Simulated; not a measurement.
# TlGaSe2 (I4/mcm): how G0W0 depends on its starting point

Aim: G0W0 for TlGaSe2 (I4/mcm) on several starting functionals, at one mesh, band count and screening cutoff.

Program: an electronic-structure code. Level of theory: G0W0 on several functionals, plane waves, PAW. Results are calculated unless marked as measured.

## 1. Starting point

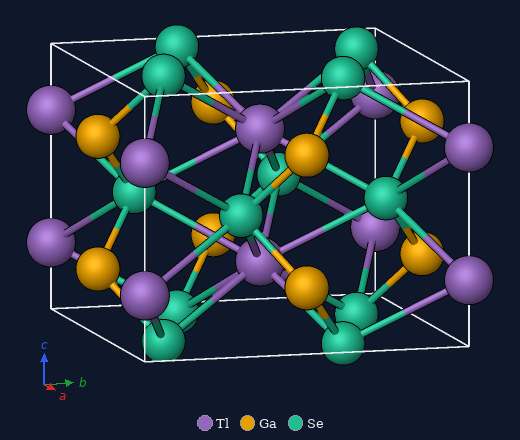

The starting structure, seen slightly off an axis (thallium purple, gallium orange, selenium teal). This picture shows the conventional cell, with its axes. Some periodic images of atoms are drawn too.

The cell and positions come from the Crystallography Open Database and are kept as given unless a step says otherwise. Spin-orbit coupling is left out unless a step names it. The default PAW set here is soft_2. Its files were made with PBE.

## 2. G0W0 on PBE

G0W0 replaces the xc potential by the self-energy, built once from these orbitals. Only a window of levels is corrected, while the sums run over the empty bands that the input names.

This step: G0W0 on PBE, plane waves, PAW.

Input file input.yaml:

```yaml
crystal:
  lattice:
    - [-4.0265, 4.0265, 3.2085]
    - [4.0265, -4.0265, 3.2085]
    - [4.0265, 4.0265, -3.2085]
  atoms:
    - { symbol: Tl, position: [0.25, 0.25, 0.0] }
    - { symbol: Tl, position: [0.75, 0.75, 0.0] }
    - { symbol: Ga, position: [0.75, 0.25, 0.5] }
    - { symbol: Ga, position: [0.25, 0.75, 0.5] }
    - { symbol: Se, position: [0.657, 0.157, 0.814] }
    - { symbol: Se, position: [0.157, 0.343, 0.5] }
    - { symbol: Se, position: [0.343, 0.843, 0.186] }
    - { symbol: Se, position: [0.843, 0.657, 0.5] }
kpoints:
  mp_grid: { grid: [4, 4, 4] }
hamiltonian:
  xc: pbe
scf:
  occupations: { method: fixed }
gw:
  n_empty_bands: 956
  ecut_chi: 160.0
  qp_bands: [v2, c2]
  qp_kpoints: band_edges
  screening: { model: contour_deformation }
```

Launch:

```sh
$ dft run input.yaml --threads 3 --pin off --max-ram 64512MiB --backend cuda --events-out ev --progress --plain --runs-dir out --devices 1 --max-vram 24GiB  # rebuilt from the run's record
```

Numbers of over 12 decimals in the logs are rounded to 6 here.

The log of the run:

```text
GPUs: using 1 of 1 available (devices: 1).
Engine: dft, x86_64-unknown-linux-gnu
Pseudopotentials: kind: paw
Pseudopotential: Tl, paw, valence charge 13, recommended cutoff 420 eV (normal), Tl.paw
Pseudopotential: Ga, paw, valence charge 13, recommended cutoff 420 eV (normal), Ga.paw
Pseudopotential: Se, paw, valence charge 16, recommended cutoff 420 eV (normal), Se.paw
Functional definition: PBE
  parameter kappa = 0.804
  parameter beta = 0.066725
  exchange = pbe_x(kappa = kappa, mu = beta*pi^2/3)
  correlation = pbe_c(beta = beta)
device memory: the entry about to start is reckoned to put 4.3 GiB on a device that reports 77.8 GiB free (of which the cap on the GPU budget leaves the run 24.0 GiB)
GPU FFT provider: cuFFT
GPU libraries: cuBLAS 13.8.2, cuFFT 12.4.0, cuSOLVER 12.3.4
Crystal: 8 atoms, lattice volume = 208.074 Å³
Basis set: ecut = 420 eV, 4047 PW (Γ)
Bands: 70, of which v1, the nominal top of the filled ones, is band 58 counted from 1 (57 counted from 0)
Symmetry: 16 space group operations
Space group: I4/mcm (ITA 140), of the structure as read, at distance tolerance 5.9e-5 Å
k-points: 13 of 64
Non-local potential: Tl, projectors of the file, l = 0: 2, l = 1: 2, l = 2: 2, l = 3: 1
Non-local potential: Ga, projectors of the file, l = 0: 2, l = 1: 2, l = 2: 3, l = 3: 1
Non-local potential: Se, projectors of the file, l = 0: 2, l = 1: 2, l = 2: 3, l = 3: 1
PAW form: soft (Blöchl's): semilocal exchange-correlation on the pseudo side does not see the compensation charge
PAW one-centre angular grid: Tl, 590 points (default); XC on 64 Gauss nodes
PAW one-centre angular grid: Ga, 590 points (default); XC on 64 Gauss nodes
PAW one-centre angular grid: Se, 590 points (default); XC on 64 Gauss nodes
Initial density: superposition of atomic densities (neutral atoms: chi_scale 0, normalization atom), corrected by the library's trained network
Initial wavefunctions: pseudopotential atomic-orbital guess
GPU buffer pool allocated for 91125 grid points (all kernels)
GPU transforms: local potential and band sums: pruned to the plane-wave sphere, on 45×45×45
Functional: x = pbe(κ = 0.804, μ = 0.219515), c = pbe(β = 0.066725)
SCF iter   1: F=—  HF=-52335.017903 eV  |F-HF|=—  |Δ(HF+E_count)|=         —  Δρ=7.53e-4  dr2=7.79e-4  ethr=1.77e-3  ⟨swp⟩=5.0  Hψ=3054  notcnv=0  defer=125
preconditioner: auto → Resta (q_TF=auto, 2.475 Å⁻¹)  ε∞=3.8  [insulator: Δε(μ)=0.475 eV  Ē_g=13.418 eV  n_scr=54 (ndim 8)  ℏωp=22.4 eV  f_vac=0.020  ε∞_Penn≈3.8]
SCF iter   2: F=—  HF=-52335.017892 eV  |F-HF|=—  |Δ(HF+E_count)|=   1.06e-5  Δρ=4.40e-4  dr2=2.50e-4  ethr=6.72e-7  ⟨swp⟩=2.0  Hψ=1834  notcnv=0  defer=129
SCF iter   3: F=—  HF=-52335.018242 eV  |F-HF|=—  |Δ(HF+E_count)|=   3.49e-4  Δρ=1.90e-4  dr2=6.01e-5  ethr=2.16e-7  ⟨swp⟩=2.0  Hψ=1596  notcnv=0  defer=126
SCF iter   4: F=—  HF=-52335.018326 eV  |F-HF|=—  |Δ(HF+E_count)|=   8.46e-5  Δρ=3.76e-5  dr2=3.25e-6  ethr=5.18e-8  ⟨swp⟩=2.0  Hψ=1200  notcnv=0  defer=82
SCF iter   5: F=—  HF=-52335.018325 eV  |F-HF|=—  |Δ(HF+E_count)|=   8.34e-7  Δρ=2.02e-5  dr2=5.80e-7  ethr=2.80e-9  ⟨swp⟩=2.0  Hψ=1590  notcnv=0  defer=82
SCF iter   6: F=—  HF=-52335.018325 eV  |F-HF|=—  |Δ(HF+E_count)|=   1.55e-7  Δρ=7.56e-6  dr2=1.03e-7  ethr=5.00e-10  ⟨swp⟩=2.0  Hψ=1590  notcnv=0  defer=82
SCF iter   7: F=-52335.018325 eV  HF=-52335.018325 eV  |F-HF|=2.63e-8  |Δ(HF+E_count)|=   7.35e-8  Δρ=2.99e-6  dr2=1.86e-8  ethr=8.62e-11  ⟨swp⟩=9.2  Hψ=3643  notcnv=0
SCF 1 converged in 7 iterations: F = -52335.018325 eV  dr2 = 1.86e-8
  greatest PAW one-centre occupation: 1.000 electrons in one spin orbital (limit 2), on the Se atom at site 6 (counted from 0), in its partial waves of l = 2
device memory: the entry about to start is reckoned to put 5.4 GiB (of the 5.5 GiB reckoned in all, the device holds 0.1 GiB already) on a device that reports 73.4 GiB free (of which the cap on the GPU budget leaves the run 23.9 GiB)
NSCF: frozen V_eff on 13 k-points
the band table was solved once the SCF had ended and its energy, with any forces and stress, was formed, with the checks that follow a solve (3600 applications of the Hamiltonian). They found nothing against the state; the energy, forces and stress were not computed again (output.eigenvalues in the input reference)
device memory: the entry about to start is reckoned to put 8.6 GiB on a device that reports 73.2 GiB free (of which the cap on the GPU budget leaves the run 24.0 GiB)
NSCF: frozen V_eff on 13 k-points
G₀W₀ screening: q 1/13
[... further progress lines ...]
device memory: the entry about to start is reckoned to put 1.3 GiB on a device that reports 70.6 GiB free (of which the cap on the GPU budget leaves the run 24.0 GiB)
NSCF: frozen V_eff on 1 k-points
SCF converged after 7 iterations
Free energy (F): -52335.018325 eV
Harris-Foulkes:  -52335.018325 eV  (|F-HF|=2.63e-8)
Internal energy: -52335.018325 eV  (E = F + TS)
E sigma→0 (E₀):  -52335.018325 eV
Fermi energy:    7.606381 eV
--- Per-component energies (eV) ---
  E_band       = -1683.500343
  E_kinetic    = 1372.747929
  E_local      = -16522.720458  (includes V_loc(G=0)·N_el)
  E_nonlocal   = -895.655565
  E_hartree    = 7823.886459
  E_xc         = -1018.569433
  E_vxc        = -795.142136  (∫ρ·V_xc dr)
  E_paw        = -31950.147294  (= ΣΔE_a)
  E_vpaw       = -490.516402  (= ΣTr[D̂ρ^β])
  E_aug_tail   = -0.002532  (compensation charges beyond the density's cutoff)
  E_ewald      = -11144.557432
  E_smearing   = -0.000000  (= −TS)
  E_closure    = -0.000000  (closes the sum)
  Σ components = -52335.018325   (vs F -52335.018325, Δ=0.00e0)
--- Band table (eV; the first three rows and the last of 13) ---
  k-point 0: bands = [... 54 lower, 6.5354, 6.5537, 6.7501, 6.7501, 10.3109, 10.5690, 10.9935, 10.9935, ... 8 higher]
  k-point 1: bands = [... 54 lower, 6.0582, 6.4011, 6.8997, 7.0688, 9.6162, 9.7544, 10.3957, 11.6809, ... 8 higher]
  k-point 2: bands = [... 54 lower, 6.0133, 6.7306, 6.7912, 6.9707, 8.7999, 9.6113, 9.7044, 10.8259, ... 8 higher]
  k-point 12: bands = [... 54 lower, 6.0076, 6.0076, 6.9973, 7.6064, 8.0701, 10.4869, 10.9602, 10.9602, ... 8 higher]
--- G₀W₀: contour deformation, 8 samples at zero and on the imaginary axis and 2 off it, 64 q-points, 956 empty bands' worth ---
  eigenvalues of the whole cell's RPA ε∞ on this k-mesh (on a slab, of 1 + 4πα/V) = 8.7380, 8.7380, 9.2845; static W/v taken at q = 0 is 0.112045
  bands read: the sum over 1014 bands ends inside a degenerate multiplet in 1 slot, whose members it reads at an even weight; the widest, k=12: bands 1014 to 1015 (counted from 1) at 1/2 each
  gw.qp_kpoints: band_edges: 9 of 13 stored k-points solved, in 1 pass; an edge of the gap read off the rows below is read off those points alone
    valence top: of the k-points left out ik 10 came nearest to being solved in a further pass, in band 58 (counted from 1, as in the quasiparticle table): it holds the edge there only if its correction is more favourable than any solved in that band by at least 0.492 eV; those differ by 0.033 eV
    conduction bottom: of the k-points left out ik 10 came nearest to being solved in a further pass, in band 59 (counted from 1, as in the quasiparticle table): it holds the edge there only if its correction is more favourable than any solved in that band by at least 1.033 eV; those differ by 0.222 eV
    ik  band        ε_KS         Σx   Σc(E_QP)       V_xc       Z   E_QP_lin       E_QP  E_QP is
     1    57      6.8997   -17.6604     1.6346   -15.2629  0.7517     6.1234     6.1370  root
     1    58      7.0688   -17.8524     1.7478   -15.3562  0.7486     6.3077     6.3204  root
     1    59      9.6162    -9.8273    -3.2601   -13.0592  0.7706     9.5879     9.5879  root
     1    60      9.7544    -8.4733    -3.6507   -12.1823  0.7902     9.8127     9.8127  root
     2    57      6.7912   -16.7260     1.4307   -14.5299  0.7525     6.0114     6.0258  root
     2    58      6.9707   -17.2593     1.5909   -14.9392  0.7520     6.2299     6.2416  root
     2    59      8.7999    -9.1588    -3.0723   -12.1740  0.7844     8.7429     8.7428  root
     2    60      9.6113    -8.4309    -3.5741   -12.0615  0.7927     9.6679     9.6678  root
     4    57      6.7194   -17.3611     1.7967   -14.8158  0.7447     5.9566     5.9708  root
     4    58      7.0250   -17.3754     1.4868   -15.1350  0.7527     6.2587     6.2715  root
     4    59      9.4703    -9.5098    -3.5954   -13.2240  0.7821     9.5892     9.5890  root
     4    60      9.8325    -8.7363    -3.5781   -12.3217  0.7796     9.8398     9.8398  root
     5    57      6.7323   -17.0752     1.5527   -14.7606  0.7482     5.9555     5.9704  root
     5    58      6.7323   -17.0752     1.5527   -14.7606  0.7482     5.9555     5.9704  root
     5    59      9.9267    -8.8254    -3.7805   -12.7204  0.7803    10.0413    10.0410  root
     5    60      9.9267    -8.8254    -3.7805   -12.7204  0.7803    10.0413    10.0410  root
     7    57      6.7480   -17.0884     1.6625   -14.6780  0.7450     5.9856     6.0001  root
     7    58      6.7480   -17.0884     1.6625   -14.6780  0.7450     5.9856     6.0001  root
     7    59      9.7895    -9.0902    -3.7592   -12.9859  0.7811     9.9263     9.9260  root
     7    60      9.7895    -9.0902    -3.7592   -12.9859  0.7811     9.9263     9.9260  root
     8    57      6.7557   -17.3421     1.9944   -14.5954  0.7371     5.9875     6.0034  root
     8    58      7.4021   -17.1306     1.0807   -15.3082  0.7583     6.6494     6.6605  root
     8    59      9.7322    -9.6210    -3.7991   -13.5851  0.7770     9.8977     9.8973  root
     8    60     10.1534    -7.6441    -3.6350   -11.2966  0.7898    10.1710    10.1710  root
[...]
11    57      6.7468   -17.1276     1.8709   -14.5018  0.7404     5.9767     5.9920  root
    11    58      7.1940   -17.1600     1.3466   -15.0627  0.7541     6.4311     6.4435  root
    11    59      8.3902    -8.6386    -3.0677   -11.6616  0.7903     8.3455     8.3454  root
    11    60      9.8602    -9.3507    -3.8099   -13.3231  0.7774    10.0231    10.0227  root
    12    57      6.9973   -17.2651     1.8731   -14.6553  0.7404     6.2468     6.2607  root
    12    58      7.6064   -17.5593     1.0871   -15.7321  0.7597     6.8558     6.8663  root
    12    59      8.0701    -8.4330    -3.0568   -11.4502  0.7937     8.0306     8.0305  root
    12    60     10.4869   -10.6113    -4.1052   -14.9418  0.7640    10.7132    10.7122  root
```

The job ended after 70 s (1 × NVIDIA H100 80GB HBM3 (shared by 3 runs) with 3 threads of AMD EPYC 7R13 (Zen 3), shared host; peak memory 4.5 GiB).

The column dr2 measures how far the density is from self-consistency, as an energy; F and HF (Harris–Foulkes) agree once it is small.

This step gave:

| Quantity | Value |
| --- | --- |
| bands summed | 1014 |
| RPA ε∞ on this mesh (eigenvalues) | 8.738, 8.738, 9.285 |
| plane waves in the screening matrix | 987 |
| q-points in the mesh | 64 |
| G0W0 gap on the mesh | 1.164 eV |
| k of the valence top | -0.5, -0.5, -0.5 |
| k of the conduction bottom | -0.5, -0.5, -0.5 |
| starting gap on the mesh | 0.4638 eV |
| Z at the valence top | 0.7597 |
| Z at the conduction bottom | 0.7937 |
| least direct G0W0 gap on the computed points | 1.164 eV |

The gap on the mesh goes from 0.46 eV to 1.16 eV, a correction of +0.70 eV. Between the two edge states, bare exchange in place of the xc potential would open the gap by 4.84 eV, and correlation takes back 4.14 eV.

(Continued in part 2 of 2.)

[Paths, hosts, dates, memory and timing lines, banners, echoed tables and standing remarks are left out of the program output.]

[Logs are printed without paths, hosts, clocks, repeated set-up lines and the standing remarks that a program may print on its own settings, such as how far it seeks lower states.]

[Runs of the session that timed out or met a known fault of the program may be left out.]

[Cells called generated may have been cut or substituted from an entry of the Crystallography Open Database or the Materials Project.]

[Hosts, paths, dates, database ids (printed as entryN), source tags and the programs' standing remarks are cut or masked in the printed files.]
